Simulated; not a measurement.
# Al on the Cu site in AlCuCl₄: how the atoms around it move

Al on the Cu site in AlCuCl₄, a crystal with space group P4̄2c: charge state +2, in a supercell of 48 atoms. The atoms were relaxed with PBEsol.

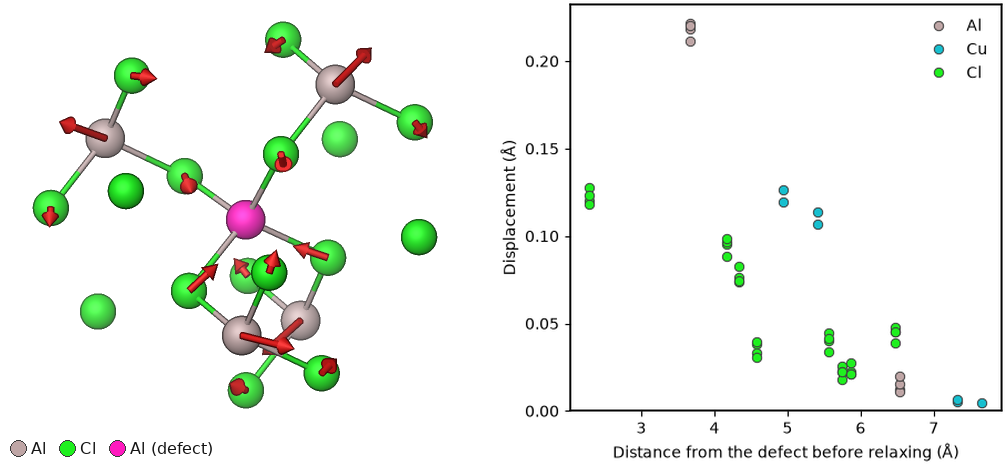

Left: the surroundings of the defect before relaxing, with arrows 7 times as long as the displacements. Right: how far each other atom moves.

The nearest neighbours of the Al atom are four Cl. Their distance from it shrinks from 2.29 to 2.19 Å on average. The largest displacement of another atom is 0.22 Å; beyond 5.4 Å, half the shortest distance between a defect and its periodic image, no atom moves by more than 0.05 Å.

Measured cost: 79 s on 4 threads of Arm Neoverse V2, shared host (relaxation of atoms, PBEsol, Al9Cu7Cl32, 48 atoms, charge +2, k-mesh 1×1×1, cutoff 420 eV).
